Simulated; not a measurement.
# CH₈ClNSi₂: a spread of methods and bases

How do the results and run time of CH₈ClNSi₂ respond when the settings are drawn wide?

Computed with an electronic-structure code, Gaussian basis. Level: the settings change from run to run.

### Step 1. The geometry

An earlier PBE0-D4 in a triple-zeta def2 set relaxation fixed the geometry.

SMILES `CN([SiH3])[SiH2]Cl`, 13 atoms, charge 0, spin multiplicity 1.

Atoms are counted from 1 here; the program's logs count them from 0.

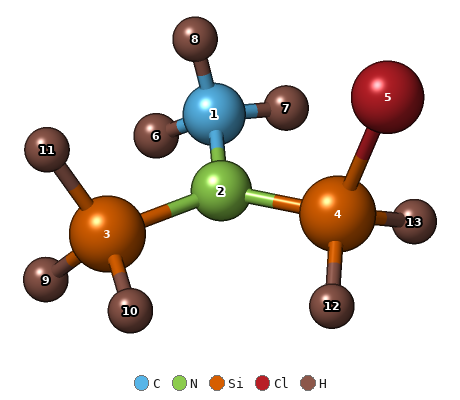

The structure; carbon blue, nitrogen green, silicon orange, chlorine red, hydrogen brown; atoms are numbered from 1 in the order of the file.

Coordinates:

```
C    -1.4975    0.2226   -0.0206
N    -0.0616   -0.0365   -0.1381
Si    0.4802   -1.6024    0.3718
Si    0.9684    1.2795   -0.4860
Cl    1.1936    2.5643    1.1179
H    -2.0740   -0.6294   -0.3937
H    -1.7822    1.0940   -0.6165
H    -1.7983    0.4114    1.0151
H    -0.2133   -2.6458   -0.4315
H     1.9465   -1.6748    0.1651
H     0.1597   -1.8527    1.8043
H     2.3115    0.7677   -0.8269
H     0.3672    2.1021   -1.5609
```

### Step 2. CAM-B3LYP/6-31G*

File in.yaml:

```yaml
crystal:
  periodic: [false, false, false]
  atoms:
    - {symbol: C, position_ang: [-1.497498, 0.222562, -0.020632]}
    - {symbol: N, position_ang: [-0.061626, -0.036484, -0.138057]}
    - {symbol: Si, position_ang: [0.480175, -1.602407, 0.371810]}
    - {symbol: Si, position_ang: [0.968361, 1.279459, -0.486034]}
    - {symbol: Cl, position_ang: [1.193594, 2.564321, 1.117941]}
    - {symbol: H, position_ang: [-2.074045, -0.629417, -0.393704]}
    - {symbol: H, position_ang: [-1.782218, 1.093998, -0.616528]}
    - {symbol: H, position_ang: [-1.798319, 0.411426, 1.015099]}
    - {symbol: H, position_ang: [-0.213275, -2.645750, -0.431479]}
    - {symbol: H, position_ang: [1.946483, -1.674786, 0.165095]}
    - {symbol: H, position_ang: [0.159675, -1.852720, 1.804284]}
    - {symbol: H, position_ang: [2.311461, 0.767691, -0.826877]}
    - {symbol: H, position_ang: [0.367221, 2.102097, -1.560919]}
basis:
  gaussian: {orbitals: "6-31G*"}
hamiltonian: {xc: {name: CAM-B3LYP}}
output: {forces: true}
```

Launch:

```bash
$ dft run in.yaml --threads 4 --pin off --events-out ev --progress --plain --max-ram 10444MiB
```

The log of the run (excerpt; [...] marks lines left out):

```text
Functional definition: CAM-B3LYP
  name "CAM-B3LYP"
  cite "Yanai, Tew & Handy, Chem. Phys. Lett. 393, 51 (2004) doi:10.1016/j.cplett.2004.06.011"
  cite "Iikura, Tsuneda, Yanai & Hirao, J. Chem. Phys. 115, 3540 (2001) doi:10.1063/1.1383587"
  cite "Becke, Phys. Rev. A 38, 3098 (1988) doi:10.1103/PhysRevA.38.3098"
  cite "Lee, Yang & Parr, Phys. Rev. B 37, 785 (1988) doi:10.1103/PhysRevB.37.785"
  cite "Vosko, Wilk & Nusair, Can. J. Phys. 58, 1200 (1980) doi:10.1139/p80-159"
[...]
  # Exact exchange under (alpha + beta erf(omega r))/r, Becke's under what is left of 1/r.
[...]
1032 factors; integrals over basis functions are off by at most 8.5e-4 eV
373 factors; integrals over basis functions are off by at most 5.9e-6 eV
[...]
mean field -30935.26873341 eV, -1136.8501572747 hartree, gradient 7.9e-5 eV, S^2 0.000000; 0 other end points of the search recorded, 0 dependent functions left out
[...]
reference -30935.26886812 eV, -1136.8501622251 hartree; 33, 33 occupied and 70, 70 virtual orbitals, 1032 factors
Total energy: -30935.26886812 eV, -1136.8501622251 hartree
Atom 0 at    -1.497498     0.222562    -0.020632 Å, force    -0.183621     0.025315    -0.000446 eV/Å
Atom 1 at    -0.061626    -0.036484    -0.138057 Å, force     0.042508     0.049536    -0.056329 eV/Å
Atom 2 at     0.480175    -1.602407     0.371810 Å, force     0.065488    -0.285551     0.089456 eV/Å
Atom 3 at     0.968361     1.279459    -0.486034 Å, force     0.097254     0.029021    -0.284373 eV/Å
Atom 4 at     1.193594     2.564321     1.117941 Å, force     0.061187     0.192936     0.211608 eV/Å
Atom 5 at    -2.074045    -0.629417    -0.393704 Å, force    -0.031311    -0.031247    -0.023794 eV/Å
Atom 6 at    -1.782218     1.093998    -0.616528 Å, force    -0.028760     0.024641    -0.028335 eV/Å
Atom 7 at    -1.798319     0.411426     1.015099 Å, force    -0.008803     0.007459     0.048194 eV/Å
Atom 8 at    -0.213275    -2.645750    -0.431479 Å, force     0.031526     0.014131     0.034428 eV/Å
Atom 9 at     1.946483    -1.674786     0.165095 Å, force    -0.050282    -0.014916     0.013098 eV/Å
Atom 10 at     0.159675    -1.852720     1.804284 Å, force     0.021007    -0.015282    -0.039490 eV/Å
Atom 11 at     2.311461     0.767691    -0.826877 Å, force    -0.047214     0.028129     0.004428 eV/Å
Atom 12 at     0.367221     2.102097    -1.560919 Å, force     0.031021    -0.024172     0.031555 eV/Å
Dipole moment:    -0.254764    -0.287734    -0.239775 e Å
```

Wall time 0.9 s (4 threads of AMD EPYC 9R45, shared host); peak memory 0.3 GiB.

Largest force 0.306 eV/Å, dipole 2.18 D.

### Step 3. HSE06/def2-TZVPP

Options: charge -1, multiplicity 2, atoms shaken by 0.03 Å.

File in.yaml:

```yaml
crystal:
  periodic: [false, false, false]
  atoms:
    - {symbol: C, position_ang: [-1.507341, 0.225427, 0.001157]}
    - {symbol: N, position_ang: [-0.101859, -0.044342, -0.155261]}
    - {symbol: Si, position_ang: [0.520993, -1.608322, 0.372630]}
    - {symbol: Si, position_ang: [0.916184, 1.253323, -0.434688]}
    - {symbol: Cl, position_ang: [1.194306, 2.592353, 1.131515]}
    - {symbol: H, position_ang: [-2.054200, -0.688948, -0.389527]}
    - {symbol: H, position_ang: [-1.771096, 1.118510, -0.593965]}
    - {symbol: H, position_ang: [-1.792781, 0.421133, 0.964599]}
    - {symbol: H, position_ang: [-0.192993, -2.599432, -0.395803]}
    - {symbol: H, position_ang: [1.920107, -1.683615, 0.150452]}
    - {symbol: H, position_ang: [0.208296, -1.833498, 1.738492]}
    - {symbol: H, position_ang: [2.325693, 0.740712, -0.820712]}
    - {symbol: H, position_ang: [0.382796, 2.082579, -1.520028]}
basis:
  gaussian: {orbitals: def2-TZVPP}
total_charge: -1
magnetization: {spin_polarized: true, initial_magnetization: 1}
hamiltonian: {xc: {name: HSE06}}
output: {forces: true}
```

Same command.

The log of the run:

```text
Functional definition: HSE06
  name "HSE06"
  cite "Heyd, Scuseria & Ernzerhof, J. Chem. Phys. 118, 8207 (2003) doi:10.1063/1.1564060"
  cite "Krukau, Vydrov, Izmaylov & Scuseria, J. Chem. Phys. 125, 224106 (2006) doi:10.1063/1.2404663"
  cite "Heyd & Scuseria, J. Chem. Phys. 120, 7274 (2004) doi:10.1063/1.1668634"
  cite "Ernzerhof & Perdew, J. Chem. Phys. 109, 3313 (1998) doi:10.1063/1.476928"
  cite "Perdew, Burke & Ernzerhof, Phys. Rev. Lett. 77, 3865 (1996) doi:10.1103/PhysRevLett.77.3865"
  parent pbe
  parameter a = 0.25
  parameter omega = 0.11/bohr
  # The whole range is PBE's own exchange, as in plane waves. The composition of these papers is wPBEh.
  exchange = pbe_x - a*pbe_x_sr(omega) + a*exact_x_sr(omega)
  correlation = pbe_c
1714 factors; their error is unknown
134 factors; integrals over basis functions are off by at most 5.5e-7 eV
mean field evaluation 1: about -30918.4794 eV, gradient 3.2e1 eV
mean field evaluation 2: about -30907.2559 eV, gradient 5.6e1 eV
mean field evaluation 4: about -30923.0717 eV, gradient 2.9e0 eV
mean field evaluation 8: about -30923.1085 eV, gradient 1.3e-1 eV
mean field evaluation 16: about -30923.1709 eV, gradient 1.8e-3 eV
mean field evaluation 32: about -30921.6954 eV, gradient 5.0e0 eV
mean field -30923.17092667 eV, -1136.4055710771 hartree, gradient 1.9e-5 eV, S^2 0.752229; 8 other end points of the search recorded, 0 dependent functions left out
the calculation of the forces begins
reference -30923.17097709 eV, -1136.4055729298 hartree; 34, 33 occupied and 266, 267 virtual orbitals, 1714 factors
Total energy: -30923.17097709 eV, -1136.4055729298 hartree
Atom 0 at    -1.507341     0.225427     0.001157 Å, force    -0.246782    -1.032677    -3.270086 eV/Å
Atom 1 at    -0.101859    -0.044342    -0.155261 Å, force     0.437101    -0.037650     0.000977 eV/Å
Atom 2 at     0.520993    -1.608322     0.372630 Å, force    -0.594953    -0.349022    -0.308582 eV/Å
Atom 3 at     0.916184     1.253323    -0.434688 Å, force     1.420053    -0.099050    -0.811596 eV/Å
Atom 4 at     1.194306     2.592353     1.131515 Å, force     0.219700     0.504912     0.439579 eV/Å
Atom 5 at    -2.054200    -0.688948    -0.389527 Å, force     0.143616     0.892421     0.378863 eV/Å
Atom 6 at    -1.771096     1.118510    -0.593965 Å, force    -0.123977    -0.314528    -0.021338 eV/Å
Atom 7 at    -1.792781     0.421133     0.964599 Å, force    -0.754112     0.318012     2.834819 eV/Å
Atom 8 at    -0.192993    -2.599432    -0.395803 Å, force    -0.596136    -0.653640    -0.653549 eV/Å
Atom 9 at     1.920107    -1.683615     0.150452 Å, force     1.420504     0.284195    -0.290776 eV/Å
Atom 10 at     0.208296    -1.833498     1.738492 Å, force    -0.320581    -0.150603     1.553312 eV/Å
Atom 11 at     2.325693     0.740712    -0.820712 Å, force    -0.857085     0.283579     0.399567 eV/Å
Atom 12 at     0.382796     2.082579    -1.520028 Å, force    -0.147348     0.354053    -0.251188 eV/Å
Dipole moment:    -0.214183     0.840928    -0.103763 e Å
```

It took 10 s on 4 threads of AMD EPYC 9R45, shared host; peak memory 1.7 GiB.

Largest force 3.438 eV/Å, ⟨S²⟩ 0.752.

### Step 4. wPBEh/ANO-RCC-VTZP

This run has density fitting with cc-pVTZ-jkfit, finite nuclei.

File in.yaml:

```yaml
crystal:
  periodic: [false, false, false]
  atoms:
    - {symbol: C, position_ang: [-1.497498, 0.222562, -0.020632]}
    - {symbol: N, position_ang: [-0.061626, -0.036484, -0.138057]}
    - {symbol: Si, position_ang: [0.480175, -1.602407, 0.371810]}
    - {symbol: Si, position_ang: [0.968361, 1.279459, -0.486034]}
    - {symbol: Cl, position_ang: [1.193594, 2.564321, 1.117941]}
    - {symbol: H, position_ang: [-2.074045, -0.629417, -0.393704]}
    - {symbol: H, position_ang: [-1.782218, 1.093998, -0.616528]}
    - {symbol: H, position_ang: [-1.798319, 0.411426, 1.015099]}
    - {symbol: H, position_ang: [-0.213275, -2.645750, -0.431479]}
    - {symbol: H, position_ang: [1.946483, -1.674786, 0.165095]}
    - {symbol: H, position_ang: [0.159675, -1.852720, 1.804284]}
    - {symbol: H, position_ang: [2.311461, 0.767691, -0.826877]}
    - {symbol: H, position_ang: [0.367221, 2.102097, -1.560919]}
basis:
  gaussian: {orbitals: ANO-RCC-VTZP, fitting: {mean_field: cc-pVTZ-jkfit}, nuclear_model: gaussian}
hamiltonian: {xc: {name: wPBEh}}
output: {forces: true}
```

Same command.

The log of the run (excerpt; [...] marks lines left out):

```text
Functional definition: wPBEh
  name "wPBEh"
  cite "Heyd, Scuseria & Ernzerhof, J. Chem. Phys. 118, 8207 (2003) doi:10.1063/1.1564060"
  cite "Krukau, Vydrov, Izmaylov & Scuseria, J. Chem. Phys. 125, 224106 (2006) doi:10.1063/1.2404663"
  cite "Heyd & Scuseria, J. Chem. Phys. 120, 7274 (2004) doi:10.1063/1.1668634"
  cite "Ernzerhof & Perdew, J. Chem. Phys. 109, 3313 (1998) doi:10.1063/1.476928"
  cite "Perdew, Burke & Ernzerhof, Phys. Rev. Lett. 77, 3865 (1996) doi:10.1103/PhysRevLett.77.3865"
  parent pbe
[...]
761 factors; integrals over basis functions are off by at most 4.5e-1 eV
761 factors; integrals over basis functions are off by at most 1.2e-6 eV
[...]
mean field -31000.77999630 eV, -1139.2576517806 hartree, gradient 7.8e-5 eV, S^2 0.000000; 0 other end points of the search recorded, 0 dependent functions left out
[...]
Atom 3 at     0.968361     1.279459    -0.486034 Å, force     0.050333     0.014149    -0.139779 eV/Å
Atom 4 at     1.193594     2.564321     1.117941 Å, force     0.024857     0.092205     0.097008 eV/Å
Atom 5 at    -2.074045    -0.629417    -0.393704 Å, force     0.017413     0.031127     0.012014 eV/Å
Atom 6 at    -1.782218     1.093998    -0.616528 Å, force     0.003529    -0.035085     0.021135 eV/Å
Atom 7 at    -1.798319     0.411426     1.015099 Å, force     0.003080    -0.007341    -0.037171 eV/Å
Atom 8 at    -0.213275    -2.645750    -0.431479 Å, force     0.003381     0.008866     0.007512 eV/Å
Atom 9 at     1.946483    -1.674786     0.165095 Å, force    -0.009408     0.001963     0.002884 eV/Å
Atom 10 at     0.159675    -1.852720     1.804284 Å, force     0.003321     0.001537    -0.009911 eV/Å
Atom 11 at     2.311461     0.767691    -0.826877 Å, force    -0.005740     0.005136     0.007625 eV/Å
Atom 12 at     0.367221     2.102097    -1.560919 Å, force     0.004130    -0.000631     0.012443 eV/Å
Dipole moment:    -0.244469    -0.220851    -0.190410 e Å
```

It took 3.7 s on 4 threads of AMD EPYC 9R45, shared host; peak memory 1.2 GiB.

Largest force 0.149 eV/Å, dipole 1.83 D.

### Step 5. r2SCANh/def2-TZVPP

Options: charge +1, multiplicity 2, relativity set to scalar.

Edit in.yaml of step 4 so:

```diff
@@ -17,4 +17,6 @@
 basis:
-  gaussian: {orbitals: ANO-RCC-VTZP, fitting: {mean_field: cc-pVTZ-jkfit}, nuclear_model: gaussian}
-hamiltonian: {xc: {name: wPBEh}}
+  gaussian: {orbitals: def2-TZVPP}
+total_charge: 1
+magnetization: {spin_polarized: true, initial_magnetization: 1}
+hamiltonian: {xc: {name: r2SCANh}, pseudopotentials: {relativity: scalar}}
 output: {forces: true}
```

The command is unchanged.

The log of the run (excerpt; [...] marks lines left out):

```text
Functional definition: r2SCANh
  name "r2SCANh"
  cite "Bursch, Neugebauer, Ehlert & Grimme, J. Chem. Phys. 156, 134105 (2022) doi:10.1063/5.0086040"
  cite "Furness, Kaplan, Ning, Perdew & Sun, J. Phys. Chem. Lett. 11, 8208 (2020) doi:10.1021/acs.jpclett.0c02405"
  cite "Furness, Kaplan, Ning, Perdew & Sun, J. Phys. Chem. Lett. 11, 9248 (2020) doi:10.1021/acs.jpclett.0c03077"
  parent r2scan
[...]
1677 factors; their error is unknown
[...]
mean field -30991.32823241 eV, -1138.9103058643 hartree, gradient 4.9e-5 eV, S^2 0.759035; 2 other end points of the search recorded, 0 dependent functions left out
[...]
reference -30991.32824813 eV, -1138.9103064420 hartree; 33, 32 occupied and 267, 268 virtual orbitals, 1677 factors
Total energy: -30991.32824813 eV, -1138.9103064420 hartree
Relativity: scalar
[...]
Atom 3 at     0.968361     1.279459    -0.486034 Å, force     2.395798     3.095742    -0.722384 eV/Å
Atom 4 at     1.193594     2.564321     1.117941 Å, force    -0.392987    -0.848737    -0.348908 eV/Å
Atom 5 at    -2.074045    -0.629417    -0.393704 Å, force     0.148439    -0.082696     0.222656 eV/Å
Atom 6 at    -1.782218     1.093998    -0.616528 Å, force     0.147676    -0.007210     0.175775 eV/Å
Atom 7 at    -1.798319     0.411426     1.015099 Å, force     0.230703    -0.091185     0.139912 eV/Å
Atom 8 at    -0.213275    -2.645750    -0.431479 Å, force    -0.136127     0.357839    -0.044253 eV/Å
Atom 9 at     1.946483    -1.674786     0.165095 Å, force    -0.278260     0.210687    -0.010394 eV/Å
Atom 10 at     0.159675    -1.852720     1.804284 Å, force    -0.222490     0.407428    -0.091958 eV/Å
Atom 11 at     2.311461     0.767691    -0.826877 Å, force    -0.320849    -0.178533     0.081637 eV/Å
Atom 12 at     0.367221     2.102097    -1.560919 Å, force    -0.173197    -0.403537     0.090771 eV/Å
Dipole moment:    -0.612935    -0.714610    -0.259406 e Å
```

Wall time 8 s (4 threads of AMD EPYC 9R45, shared host); peak memory 1.5 GiB.

Largest force 3.981 eV/Å, ⟨S²⟩ 0.759.

### Step 6. B3LYP5/def2-TZVPD

This run has atoms shaken by 0.03 Å.

File in.yaml:

```yaml
crystal:
  periodic: [false, false, false]
  atoms:
    - {symbol: C, position_ang: [-1.462161, 0.160177, -0.048254]}
    - {symbol: N, position_ang: [-0.049092, -0.023465, -0.187152]}
    - {symbol: Si, position_ang: [0.447587, -1.627383, 0.399863]}
    - {symbol: Si, position_ang: [1.008394, 1.246884, -0.528500]}
    - {symbol: Cl, position_ang: [1.138856, 2.543792, 1.093148]}
    - {symbol: H, position_ang: [-2.061702, -0.693142, -0.414877]}
    - {symbol: H, position_ang: [-1.806499, 1.169988, -0.668443]}
    - {symbol: H, position_ang: [-1.811449, 0.384311, 1.016018]}
    - {symbol: H, position_ang: [-0.244991, -2.656813, -0.389488]}
    - {symbol: H, position_ang: [1.895934, -1.669463, 0.126877]}
    - {symbol: H, position_ang: [0.172498, -1.863494, 1.797116]}
    - {symbol: H, position_ang: [2.308190, 0.719977, -0.747448]}
    - {symbol: H, position_ang: [0.343542, 2.183303, -1.530508]}
basis:
  gaussian: {orbitals: def2-TZVPD}
hamiltonian: {xc: {name: B3LYP5}}
```

The command is unchanged.

The log of the run (excerpt; [...] marks lines left out):

```text
Functional definition: B3LYP5
  name "B3LYP5"
  cite "Stephens, Devlin, Chabalowski & Frisch, J. Phys. Chem. 98, 11623 (1994) doi:10.1021/j100096a001"
  cite "Becke, Phys. Rev. A 38, 3098 (1988) doi:10.1103/PhysRevA.38.3098"
  cite "Lee, Yang & Parr, Phys. Rev. B 37, 785 (1988) doi:10.1103/PhysRevB.37.785"
  cite "Vosko, Wilk & Nusair, Can. J. Phys. 58, 1200 (1980) doi:10.1139/p80-159"
[...]
1635 factors; their error is unknown
[...]
mean field -30934.19299094 eV, -1136.8106244678 hartree, gradient 4.8e-5 eV, S^2 0.000000; 0 other end points of the search recorded, 0 dependent functions left out
reference -30934.19332483 eV, -1136.8106367381 hartree; 33, 33 occupied and 245, 245 virtual orbitals, 1635 factors
Total energy: -30934.19332483 eV, -1136.8106367381 hartree
```

It took 1.8 s on 4 threads of AMD EPYC 9R45, shared host; peak memory 0.75 GiB.

### Step 7. HSE06/def2-TZVPP

Options: charge -1, multiplicity 2, D4 dispersion, relativity set to none.

File in.yaml:

```yaml
crystal:
  periodic: [false, false, false]
  atoms:
    - {symbol: C, position_ang: [-1.497498, 0.222562, -0.020632]}
    - {symbol: N, position_ang: [-0.061626, -0.036484, -0.138057]}
    - {symbol: Si, position_ang: [0.480175, -1.602407, 0.371810]}
    - {symbol: Si, position_ang: [0.968361, 1.279459, -0.486034]}
    - {symbol: Cl, position_ang: [1.193594, 2.564321, 1.117941]}
    - {symbol: H, position_ang: [-2.074045, -0.629417, -0.393704]}
    - {symbol: H, position_ang: [-1.782218, 1.093998, -0.616528]}
    - {symbol: H, position_ang: [-1.798319, 0.411426, 1.015099]}
    - {symbol: H, position_ang: [-0.213275, -2.645750, -0.431479]}
    - {symbol: H, position_ang: [1.946483, -1.674786, 0.165095]}
    - {symbol: H, position_ang: [0.159675, -1.852720, 1.804284]}
    - {symbol: H, position_ang: [2.311461, 0.767691, -0.826877]}
    - {symbol: H, position_ang: [0.367221, 2.102097, -1.560919]}
basis:
  gaussian: {orbitals: def2-TZVPP}
total_charge: -1
magnetization: {spin_polarized: true, initial_magnetization: 1}
hamiltonian: {xc: {name: HSE06}, dispersion: d4, pseudopotentials: {relativity: none}}
output: {forces: true}
```

The command is unchanged.

The log of the run:

```text
Functional definition: HSE06
  name "HSE06"
  cite "Heyd, Scuseria & Ernzerhof, J. Chem. Phys. 118, 8207 (2003) doi:10.1063/1.1564060"
  cite "Krukau, Vydrov, Izmaylov & Scuseria, J. Chem. Phys. 125, 224106 (2006) doi:10.1063/1.2404663"
  cite "Heyd & Scuseria, J. Chem. Phys. 120, 7274 (2004) doi:10.1063/1.1668634"
  cite "Ernzerhof & Perdew, J. Chem. Phys. 109, 3313 (1998) doi:10.1063/1.476928"
  cite "Perdew, Burke & Ernzerhof, Phys. Rev. Lett. 77, 3865 (1996) doi:10.1103/PhysRevLett.77.3865"
  parent pbe
  parameter a = 0.25
  parameter omega = 0.11/bohr
  # The whole range is PBE's own exchange, as in plane waves. The composition of these papers is wPBEh.
  exchange = pbe_x - a*pbe_x_sr(omega) + a*exact_x_sr(omega)
  correlation = pbe_c
1714 factors; their error is unknown
136 factors; integrals over basis functions are off by at most 5.8e-7 eV
mean field evaluation 1: about -30919.0836 eV, gradient 3.1e1 eV
mean field evaluation 2: about -30908.6165 eV, gradient 5.4e1 eV
mean field evaluation 4: about -30923.3759 eV, gradient 3.2e0 eV
mean field evaluation 8: about -30923.4279 eV, gradient 1.5e-1 eV
mean field evaluation 16: about -30923.4897 eV, gradient 2.0e-3 eV
mean field evaluation 32: about -30922.2741 eV, gradient 3.7e0 eV
mean field -30923.48970273 eV, -1136.4172858811 hartree, gradient 1.8e-5 eV, S^2 0.752408; 10 other end points of the search recorded, 0 dependent functions left out
the calculation of the forces begins
reference -30923.48975409 eV, -1136.4172877685 hartree; 34, 33 occupied and 266, 267 virtual orbitals, 1714 factors
Total energy: -30923.81796251 eV, -1136.4293492056 hartree
Atom 0 at    -1.497498     0.222562    -0.020632 Å, force     0.009946     0.013313     0.007926 eV/Å
Atom 1 at    -0.061626    -0.036484    -0.138057 Å, force    -0.365879     0.613951    -0.357301 eV/Å
Atom 2 at     0.480175    -1.602407     0.371810 Å, force     0.143784    -1.295663     0.408039 eV/Å
Atom 3 at     0.968361     1.279459    -0.486034 Å, force    -0.055203    -0.207199    -0.631777 eV/Å
Atom 4 at     1.193594     2.564321     1.117941 Å, force     0.169769     0.557395     0.550327 eV/Å
Atom 5 at    -2.074045    -0.629417    -0.393704 Å, force     0.015191    -0.174045     0.024876 eV/Å
Atom 6 at    -1.782218     1.093998    -0.616528 Å, force     0.088145     0.191402    -0.093280 eV/Å
Atom 7 at    -1.798319     0.411426     1.015099 Å, force    -0.041074    -0.051741     0.120639 eV/Å
Atom 8 at    -0.213275    -2.645750    -0.431479 Å, force    -0.160625    -0.042457    -0.110729 eV/Å
Atom 9 at     1.946483    -1.674786     0.165095 Å, force     0.229217     0.358223    -0.112131 eV/Å
Atom 10 at     0.159675    -1.852720     1.804284 Å, force    -0.087959     0.029796     0.145598 eV/Å
Atom 11 at     2.311461     0.767691    -0.826877 Å, force     0.127371    -0.124692     0.092544 eV/Å
Atom 12 at     0.367221     2.102097    -1.560919 Å, force    -0.072684     0.131718    -0.044731 eV/Å
Dipole moment:    -0.198254     0.755665    -0.081676 e Å
```

Run time: 12 s. Hardware: 4 threads of AMD EPYC 9R45, shared host; peak memory 1.7 GiB.

Largest force 1.366 eV/Å, ⟨S²⟩ 0.752.

(Part 1 of 2 ends here.)
